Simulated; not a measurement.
# PH (triplet): from Hartree-Fock to the top rungs at distance P1–H2 = 2.292 Å, aug-cc-pVDZ

Aim: climb from Hartree-Fock through coupled cluster and multireference methods for PH (triplet) at one geometry and basis, and see what each rung misses.

Method: aug-cc-pVDZ, core rule «outside noble gas», up to 5 orbitals frozen; program: unnamed code, Gaussian basis.

Plan: UHF; CCSD(T) on ROHF; CCSD(T) on UHF; BCCD(T) on ROHF; CISD; CCSDT(Q) on ROHF; CCSDT(Q) on UHF; CASSCF and MRCISD+Q, 4 electrons in 4 orbitals; CASSCF and NEVPT2, 4 electrons in 4 orbitals; CASSCF and MRCISD+Q, 6 electrons in 5 orbitals; CASSCF and NEVPT4(SD), 6 electrons in 5 orbitals; CASSCF and NEVPT2, 6 electrons in 5 orbitals; Full CI.

19 further runs of the same task are left out: 1 for a known fault of the program, 16 that didn't finish, 2 set aside as unsound or not needed.

### Step 1. The system

The geometry derives from a PBE0/def2-TZVP stationary point (not a proven minimum). One bond is set to the value named and the two fragments are kept rigid.

2 atoms, charge 0, spin multiplicity 3.

Atoms are counted from 1 here; the program's logs count them from 0.

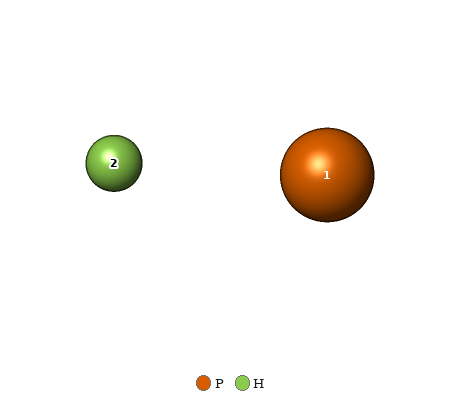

The structure; phosphorus orange, hydrogen green; atoms are numbered from 1 in the order of the file.

Coordinates:

```
P     0.0000    0.0000    0.0000
H     0.0000    0.0000    2.2920
```

In the tables R marks a restricted open-shell determinant and U an unrestricted one; 'pair' is the active space of 4 electrons in 4 orbitals; 'valence' is the active space of 6 electrons in 5 orbitals; energies count from the table's Hartree-Fock row.

### Step 2. UHF

Input file in.yaml:

```yaml
crystal:
  periodic: [false, false, false]
  atoms:
    - {symbol: P, position_ang: [0.000000, 0.000000, 0.000000]}
    - {symbol: H, position_ang: [0.000000, 0.000000, 2.292000]}
basis:
  gaussian: {orbitals: aug-cc-pVDZ}
magnetization: {spin_polarized: true, initial_magnetization: 2}
hamiltonian: {xc: hf}
output: {orbitals: {seedname: orbitals}}
```

On the command line:

```bash
> dft run in.yaml --threads 1 --pin off --events-out ev --progress --plain --max-ram 2393MiB
```

Output:

```text
Functional definition: HF
  name "HF"
  cite "Fock, Z. Phys. 61, 126 (1930) doi:10.1007/BF01340294"
  parent pbe
  exchange = exact_x
  correlation = 0
363 factors; integrals over basis functions are off by at most 9.5e-4 eV
mean field evaluation 1: about -9283.7785 eV, gradient 4.9e0 eV
mean field evaluation 2: about -9283.7785 eV, gradient 4.9e0 eV
mean field evaluation 4: about -9284.2335 eV, gradient 1.5e0 eV
mean field evaluation 8: about -9284.0918 eV, gradient 2.0e-1 eV
mean field evaluation 16: about -9284.9121 eV, gradient 2.2e0 eV
mean field evaluation 32: about -9284.4029 eV, gradient 3.8e-1 eV
mean field -9285.00917452 eV, -341.2177935584 hartree, gradient 9.6e-6 eV, S^2 2.710075; 2 other end points of the search recorded, 0 dependent functions left out
reference -9285.00917452 eV, -341.2177935584 hartree; 9, 7 occupied and 27, 29 virtual orbitals, 363 factors
Total energy: -9285.00917452 eV, -341.2177935584 hartree
```

Run time: 0.74 s. Hardware: 1 thread of Intel Xeon at 2.50GHz, shared host.

From the report: ⟨S²⟩ of the determinant 2.710 (pure triplet: 2.00). The determinant is far from a pure spin state, so its energy mixes those of several spin states (harmless only where they are near-degenerate, as at dissociation).

### Step 3. CCSD(T) on ROHF

Input file in.yaml:

```yaml
crystal:
  periodic: [false, false, false]
  atoms:
    - {symbol: P, position_ang: [0.000000, 0.000000, 0.000000]}
    - {symbol: H, position_ang: [0.000000, 0.000000, 2.292000]}
basis:
  gaussian: {orbitals: aug-cc-pVDZ}
magnetization: {spin_polarized: false, initial_magnetization: 2}
correlation: {method: ccsd_t, electrons: outside_noble_gas}
output: {forces: true}
```

Same command.

Output (excerpt; [...] marks lines left out):

```text
Functional definition: HF
  name "HF"
  cite "Fock, Z. Phys. 61, 126 (1930) doi:10.1007/BF01340294"
  parent pbe
[...]
363 factors; integrals over basis functions are off by at most 9.5e-4 eV
[...]
mean field -9283.97427806 eV, -341.1797618148 hartree, gradient 8.6e-7 eV, S^2 2.000000; 6 other end points of the search recorded, 0 dependent functions left out
[...]
determinant -9283.97427806 eV, -341.1797618148 hartree, with singles and doubles -9287.83210247 eV, -341.3215342469 hartree
determinant -9282.37173334 eV, -341.1208693828 hartree, with singles and doubles -9285.29012081 eV, -341.2281181441 hartree
determinant -9281.93657118 eV, -341.1048774681 hartree, with singles and doubles -9285.06301351 eV, -341.2197721046 hartree
determinant -9281.49885755 eV, -341.0887917890 hartree, with singles and doubles -9284.42384560 eV, -341.1962831171 hartree
[...]
determinant -9283.97427806 eV, -341.1797618148 hartree, with singles and doubles -9287.81333094 eV, -341.3208444061 hartree
unrestricted determinant -9285.00917452 eV, -341.2177935584 hartree, S^2 2.7101
5 core orbitals not correlated: weight in the atoms' cores, before any rotation towards them, 1.000 or more for the frozen orbitals, at most 0.000 for the correlated occupied ones
reference -9283.97427806 eV, -341.1797618148 hartree; 4, 2 occupied and 27, 29 virtual orbitals, 363 factors
second order -2.72766747 eV of doubles, -0.09085347 eV of singles
cycle   1  -3.83905242 eV  change    4.6e-7 eV  update   1.8e-6
cycle   2  -3.83905268 eV  change   -2.5e-7 eV  update   1.1e-6
perturbative correction -0.16418313 eV, -0.0060336187 hartree
[...]
Total energy: -9287.97751386 eV, -341.3268780172 hartree
Atom 0 at     0.000000     0.000000     0.000000 Å, force    -0.000000    -0.000000     2.038949 eV/Å
Atom 1 at     0.000000     0.000000     2.292000 Å, force    -0.000000     0.000000    -2.038949 eV/Å
Dipole moment:     0.000000    -0.000000    -0.115878 e Å
```

It took 8 s on 1 thread of Intel Xeon at 2.50GHz, shared host.

From the report: correlation -4.0032 eV; T1 0.065; largest double amplitude 0.19.

### Step 4. CCSD(T) on UHF

in.yaml: that of step 3 with these lines changed.

```diff
@@ -7,3 +7,3 @@
   gaussian: {orbitals: aug-cc-pVDZ}
-magnetization: {spin_polarized: false, initial_magnetization: 2}
+magnetization: {spin_polarized: true, initial_magnetization: 2}
 correlation: {method: ccsd_t, electrons: outside_noble_gas}
```

The command is unchanged.

Output (excerpt; [...] marks lines left out):

```text
Functional definition: HF
  name "HF"
  cite "Fock, Z. Phys. 61, 126 (1930) doi:10.1007/BF01340294"
  parent pbe
[...]
363 factors; integrals over basis functions are off by at most 9.5e-4 eV
[...]
mean field -9285.00917452 eV, -341.2177935584 hartree, gradient 1.2e-6 eV, S^2 2.710076; 14 other end points of the search recorded, 0 dependent functions left out
determinant -9285.00917452 eV, -341.2177935584 hartree, with singles and doubles -9287.81518581 eV, -341.3209125714 hartree
determinant -9284.40954629 eV, -341.1957576274 hartree, with singles and doubles -9287.54588685 eV, -341.3110160170 hartree
determinant -9283.15532913 eV, -341.1496659967 hartree, with singles and doubles -9285.61364589 eV, -341.2400074713 hartree
determinant -9282.48990655 eV, -341.1252121680 hartree, with singles and doubles -9285.29054582 eV, -341.2281337627 hartree
[...]
determinant -9284.09163847 eV, -341.1840747305 hartree, with singles and doubles -9287.81410223 eV, -341.3208727505 hartree
determinant -9284.09163847 eV, -341.1840747305 hartree, with singles and doubles -9287.80214031 eV, -341.3204331580 hartree
5 core orbitals not correlated: weight in the atoms' cores, before any rotation towards them, 1.000 or more for the frozen orbitals, at most 0.000 for the correlated occupied ones
reference -9285.00917452 eV, -341.2177935584 hartree; 4, 2 occupied and 27, 29 virtual orbitals, 363 factors
second order -2.02074343 eV of doubles, -0.00000000 eV of singles
cycle   1  -2.82923353 eV  change   -1.3e-7 eV  update   1.5e-6
perturbative correction -0.11119801 eV, -0.0040864517 hartree
[...]
Total energy: -9287.94960606 eV, -341.3258524244 hartree
Atom 0 at     0.000000     0.000000     0.000000 Å, force    -0.000000     0.000000     2.103709 eV/Å
Atom 1 at     0.000000     0.000000     2.292000 Å, force     0.000000     0.000000    -2.103709 eV/Å
Dipole moment:    -0.000000     0.000000    -0.118596 e Å
```

It took 11 s on 1 thread of Intel Xeon at 2.50GHz, shared host.

From the report: ⟨S²⟩ of the determinant 2.710 (pure triplet: 2.00); correlation -2.9404 eV; T1 0.070; largest double amplitude 0.11. The determinant is far from a pure spin state, so its energy mixes those of several spin states (harmless only where they are near-degenerate, as at dissociation).

### Step 5. BCCD(T) on ROHF

Input file in.yaml:

```yaml
crystal:
  periodic: [false, false, false]
  atoms:
    - {symbol: P, position_ang: [0.000000, 0.000000, 0.000000]}
    - {symbol: H, position_ang: [0.000000, 0.000000, 2.292000]}
basis:
  gaussian: {orbitals: aug-cc-pVDZ}
magnetization: {spin_polarized: false, initial_magnetization: 2}
correlation: {method: bccd_t, electrons: outside_noble_gas}
```

The command is unchanged.

Output (excerpt; [...] marks lines left out):

```text
Functional definition: HF
  name "HF"
  cite "Fock, Z. Phys. 61, 126 (1930) doi:10.1007/BF01340294"
  parent pbe
[...]
363 factors; integrals over basis functions are off by at most 9.5e-4 eV
[...]
mean field -9283.97427806 eV, -341.1797618148 hartree, gradient 8.6e-7 eV, S^2 2.000000; 6 other end points of the search recorded, 0 dependent functions left out
[...]
determinant -9283.97427806 eV, -341.1797618148 hartree, with singles and doubles -9287.83210247 eV, -341.3215342469 hartree
determinant -9282.37173334 eV, -341.1208693828 hartree, with singles and doubles -9285.29012081 eV, -341.2281181441 hartree
determinant -9281.93657118 eV, -341.1048774681 hartree, with singles and doubles -9285.06301351 eV, -341.2197721046 hartree
determinant -9281.49885755 eV, -341.0887917890 hartree, with singles and doubles -9284.42384560 eV, -341.1962831171 hartree
[...]
determinant -9283.79516419 eV, -341.1731795016 hartree, with singles and doubles -9287.80456030 eV, -341.3205220911 hartree
determinant -9283.79516419 eV, -341.1731795016 hartree, with singles and doubles -9287.80803494 eV, -341.3206497816 hartree
determinant -9283.97427806 eV, -341.1797618148 hartree, with singles and doubles -9287.81333094 eV, -341.3208444061 hartree
unrestricted determinant -9285.00917452 eV, -341.2177935584 hartree, S^2 2.7101
5 core orbitals not correlated: weight in the atoms' cores, before any rotation towards them, 1.000 or more for the frozen orbitals, at most 0.000 for the correlated occupied ones
reference -9283.97427806 eV, -341.1797618148 hartree; 4, 2 occupied and 27, 29 virtual orbitals, 363 factors
second order -2.72766747 eV of doubles, -0.09085347 eV of singles
cycle   1  -3.86827918 eV  change   -2.9e-2 eV  update   2.5e-2
[...]
cycle  14  -3.86323294 eV  change    3.1e-6 eV  update   2.3e-6
perturbative correction -0.13448968 eV, -0.0049424044 hartree
Total energy: -9287.97200068 eV, -341.3266754114 hartree
```

Wall time 7.5 s (1 thread of Intel Xeon at 2.50GHz, shared host).

From the report: correlation -3.9977 eV; largest double amplitude 0.15.

### Step 6. CISD

in.yaml: that of step 5 with these lines changed.

```diff
@@ -8,2 +8,2 @@
 magnetization: {spin_polarized: false, initial_magnetization: 2}
-correlation: {method: bccd_t, electrons: outside_noble_gas}
+correlation: {active_space: {ras: {orbitals: [2, 2, 27], electrons: 6, max_holes: 2, max_particles: 2}, fixed_orbitals: true}}
```

Launched as before.

Output:

```text
Functional definition: HF
  name "HF"
  cite "Fock, Z. Phys. 61, 126 (1930) doi:10.1007/BF01340294"
  parent pbe
  exchange = exact_x
  correlation = 0
363 factors; integrals over basis functions are off by at most 9.5e-4 eV
mean field evaluation 1: about -9283.5486 eV, gradient 5.5e0 eV
mean field evaluation 2: about -9283.5486 eV, gradient 5.5e0 eV
mean field evaluation 4: about -9283.9679 eV, gradient 7.6e-1 eV
mean field evaluation 8: about -9283.9743 eV, gradient 1.2e-4 eV
mean field evaluation 16: about -9274.7943 eV, gradient 2.9e-1 eV
mean field evaluation 32: about -9281.9368 eV, gradient 9.2e-3 eV
mean field -9283.97427806 eV, -341.1797618148 hartree, gradient 8.6e-7 eV, S^2 2.000000; 4 other end points of the search recorded, 0 dependent functions left out
reference -9283.97427806 eV, -341.1797618148 hartree; 9, 7 occupied and 27, 29 virtual orbitals, 363 factors
state -9287.62983783 eV, -341.3141011588 hartree
Total energy: -9287.62983783 eV, -341.3141011588 hartree
```

Wall time 2.4 s (1 thread of Intel Xeon at 2.50GHz, shared host).

From the report: 7,600 determinants.

### Step 7. CCSDT(Q) on ROHF

in.yaml: that of step 6 with these lines changed.

```diff
@@ -8,2 +8,2 @@
 magnetization: {spin_polarized: false, initial_magnetization: 2}
-correlation: {active_space: {ras: {orbitals: [2, 2, 27], electrons: 6, max_holes: 2, max_particles: 2}, fixed_orbitals: true}}
+correlation: {method: ccsdt_q, electrons: outside_noble_gas}
```

Launched as before.

Output (excerpt; [...] marks lines left out):

```text
Functional definition: HF
  name "HF"
  cite "Fock, Z. Phys. 61, 126 (1930) doi:10.1007/BF01340294"
  parent pbe
[...]
597 factors; integrals over basis functions are off by at most 2.1e-7 eV
[...]
mean field -9283.97427893 eV, -341.1797618469 hartree, gradient 8.5e-7 eV, S^2 2.000000; 6 other end points of the search recorded, 0 dependent functions left out
[...]
determinant -9283.97427893 eV, -341.1797618469 hartree, with singles and doubles -9287.83210506 eV, -341.3215343423 hartree
determinant -9282.37174101 eV, -341.1208696646 hartree, with singles and doubles -9285.29016749 eV, -341.2281198596 hartree
determinant -9281.93657688 eV, -341.1048776777 hartree, with singles and doubles -9285.06171943 eV, -341.2197245481 hartree
determinant -9281.49886446 eV, -341.0887920428 hartree, with singles and doubles -9284.42380251 eV, -341.1962815339 hartree
[...]
determinant -9283.79516513 eV, -341.1731795360 hartree, with singles and doubles -9287.80456153 eV, -341.3205221360 hartree
determinant -9283.79516513 eV, -341.1731795360 hartree, with singles and doubles -9287.80803727 eV, -341.3206498671 hartree
determinant -9283.97427893 eV, -341.1797618469 hartree, with singles and doubles -9287.81333450 eV, -341.3208445368 hartree
unrestricted determinant -9285.00917476 eV, -341.2177935673 hartree, S^2 2.7101
5 core orbitals not correlated: weight in the atoms' cores, before any rotation towards them, 1.000 or more for the frozen orbitals, at most 0.000 for the correlated occupied ones
reference -9283.97427893 eV, -341.1797618469 hartree; 4, 2 occupied and 27, 29 virtual orbitals, 597 factors
second order -2.72767914 eV of doubles, -0.09085342 eV of singles
cycle   1  -3.40603886 eV  change   -5.9e-1 eV  update   9.8e-2
[...]
cycle  19  -4.04699736 eV  change    3.6e-7 eV  update   6.2e-7
perturbative correction -0.00942344 eV, -0.0003463050 hartree
Total energy: -9288.03069972 eV, -341.3288325615 hartree
```

Wall time 17 s (1 thread of Intel Xeon at 2.50GHz, shared host).

From the report: correlation -4.0564 eV; T1 0.060; largest double amplitude 0.21.

### Step 8. CCSDT(Q) on UHF

in.yaml: that of step 7 with these lines changed.

```diff
@@ -7,3 +7,3 @@
   gaussian: {orbitals: aug-cc-pVDZ}
-magnetization: {spin_polarized: false, initial_magnetization: 2}
+magnetization: {spin_polarized: true, initial_magnetization: 2}
 correlation: {method: ccsdt_q, electrons: outside_noble_gas}
```

The command is unchanged.

Output (excerpt; [...] marks lines left out):

```text
Functional definition: HF
  name "HF"
  cite "Fock, Z. Phys. 61, 126 (1930) doi:10.1007/BF01340294"
  parent pbe
[...]
597 factors; integrals over basis functions are off by at most 2.1e-7 eV
[...]
mean field -9285.00917476 eV, -341.2177935673 hartree, gradient 1.2e-6 eV, S^2 2.710076; 14 other end points of the search recorded, 0 dependent functions left out
determinant -9285.00917476 eV, -341.2177935673 hartree, with singles and doubles -9287.81519046 eV, -341.3209127420 hartree
determinant -9284.40955192 eV, -341.1957578341 hartree, with singles and doubles -9287.54589053 eV, -341.3110161524 hartree
determinant -9283.15533746 eV, -341.1496663030 hartree, with singles and doubles -9285.61365907 eV, -341.2400079558 hartree
determinant -9282.48991363 eV, -341.1252124284 hartree, with singles and doubles -9285.29055606 eV, -341.2281341390 hartree
[...]
determinant -9284.40955192 eV, -341.1957578341 hartree, with singles and doubles -9287.66453153 eV, -341.3153761285 hartree
determinant -9284.09164002 eV, -341.1840747872 hartree, with singles and doubles -9287.81411253 eV, -341.3208731288 hartree
determinant -9284.09164002 eV, -341.1840747872 hartree, with singles and doubles -9287.80214527 eV, -341.3204333402 hartree
5 core orbitals not correlated: weight in the atoms' cores, before any rotation towards them, 1.000 or more for the frozen orbitals, at most 0.000 for the correlated occupied ones
reference -9285.00917476 eV, -341.2177935673 hartree; 4, 2 occupied and 27, 29 virtual orbitals, 597 factors
second order -2.02074801 eV of doubles, -0.00000000 eV of singles
cycle   1  -2.44628654 eV  change   -4.3e-1 eV  update   6.2e-2
[...]
cycle  25  -3.01494076 eV  change    2.2e-7 eV  update   2.1e-7
perturbative correction -0.00726181 eV, -0.0002668666 hartree
Total energy: -9288.03137733 eV, -341.3288574633 hartree
```

It took 18 s on 1 thread of Intel Xeon at 2.50GHz, shared host.

From the report: ⟨S²⟩ of the determinant 2.710 (pure triplet: 2.00); correlation -3.0222 eV; T1 0.091; largest double amplitude 0.15. The determinant is far from a pure spin state, so its energy mixes those of several spin states (harmless only where they are near-degenerate, as at dissociation).

### Step 9. CASSCF and MRCISD+Q, 4 electrons in 4 orbitals

Input file in.yaml:

```yaml
crystal:
  periodic: [false, false, false]
  atoms:
    - {symbol: P, position_ang: [0.000000, 0.000000, 0.000000]}
    - {symbol: H, position_ang: [0.000000, 0.000000, 2.292000]}
basis:
  gaussian: {orbitals: aug-cc-pVDZ}
magnetization: {spin_polarized: false, initial_magnetization: 2}
correlation: {method: fic_mrcisd_q, electrons: outside_noble_gas, active_space: {window: {electrons: 4, orbitals: 4}}}
```

The command is unchanged.

Output (excerpt; [...] marks lines left out):

```text
Functional definition: HF
  name "HF"
  cite "Fock, Z. Phys. 61, 126 (1930) doi:10.1007/BF01340294"
  parent pbe
[...]
363 factors; integrals over basis functions are off by at most 9.5e-4 eV
[...]
mean field -9283.97427806 eV, -341.1797618148 hartree, gradient 8.6e-7 eV, S^2 2.000000; 4 other end points of the search recorded, 0 dependent functions left out
reference -9283.97427806 eV, -341.1797618148 hartree; 9, 7 occupied and 27, 29 virtual orbitals, 363 factors
state -9285.45213789 eV, -341.2340721619 hartree
contracted CI cycle   1: correlation 0.00000000 eV, 0.0000000000 hartree, residual 1.02e1 eV
contracted CI cycle   2: correlation -2.41044149 eV, -0.0885820909 hartree, residual 1.36e0 eV
contracted CI cycle   3: correlation -2.45361066 eV, -0.0901685286 hartree, residual 3.31e-1 eV
contracted CI cycle   4: correlation -2.45647975 eV, -0.0902739659 hartree, residual 1.13e-1 eV
contracted CI cycle   5: correlation -2.45677681 eV, -0.0902848825 hartree, residual 3.49e-2 eV
contracted CI cycle   6: correlation -2.45681096 eV, -0.0902861374 hartree, residual 1.29e-2 eV
contracted CI cycle   7: correlation -2.45681585 eV, -0.0902863173 hartree, residual 5.81e-3 eV
contracted CI cycle   8: correlation -2.45681669 eV, -0.0902863481 hartree, residual 1.92e-3 eV
contracted CI cycle   9: correlation -2.45681678 eV, -0.0902863514 hartree, residual 5.70e-4 eV
state -9285.45213789 eV, -341.2340721619 hartree; corrected -9288.07032379 eV, -341.3302887191 hartree
Total energy: -9288.07032379 eV, -341.3302887191 hartree
```

Run time: 2.7 s. Hardware: 1 thread of Intel Xeon at 2.50GHz, shared host.

From the report: 10 determinants; active occupations 1.72, 1.00, 1.00, 0.28.

### Step 10. CASSCF and NEVPT2, 4 electrons in 4 orbitals

in.yaml: that of step 9 with these lines changed.

```diff
@@ -8,2 +8,2 @@
 magnetization: {spin_polarized: false, initial_magnetization: 2}
-correlation: {method: fic_mrcisd_q, electrons: outside_noble_gas, active_space: {window: {electrons: 4, orbitals: 4}}}
+correlation: {method: sc_nevpt2, electrons: outside_noble_gas, active_space: {window: {electrons: 4, orbitals: 4}}}
```

Same command.

Output:

```text
Functional definition: HF
  name "HF"
  cite "Fock, Z. Phys. 61, 126 (1930) doi:10.1007/BF01340294"
  parent pbe
  exchange = exact_x
  correlation = 0
363 factors; integrals over basis functions are off by at most 9.5e-4 eV
mean field evaluation 1: about -9283.5486 eV, gradient 5.5e0 eV
mean field evaluation 2: about -9283.5486 eV, gradient 5.5e0 eV
mean field evaluation 4: about -9283.9679 eV, gradient 7.6e-1 eV
mean field evaluation 8: about -9283.9743 eV, gradient 1.2e-4 eV
mean field evaluation 16: about -9274.7943 eV, gradient 2.9e-1 eV
mean field evaluation 32: about -9281.9368 eV, gradient 9.2e-3 eV
mean field -9283.97427806 eV, -341.1797618148 hartree, gradient 8.6e-7 eV, S^2 2.000000; 4 other end points of the search recorded, 0 dependent functions left out
reference -9283.97427806 eV, -341.1797618148 hartree; 9, 7 occupied and 27, 29 virtual orbitals, 363 factors
state -9285.45213789 eV, -341.2340721619 hartree
state -9285.45213789 eV, -341.2340721619 hartree; corrected -9287.45876772 eV, -341.3078144481 hartree
Total energy: -9287.45876772 eV, -341.3078144481 hartree
```

Wall time 2.2 s (1 thread of Intel Xeon at 2.50GHz, shared host).

From the report: 10 determinants; active occupations 1.72, 1.00, 1.00, 0.28.

[end of part 1 of 2]
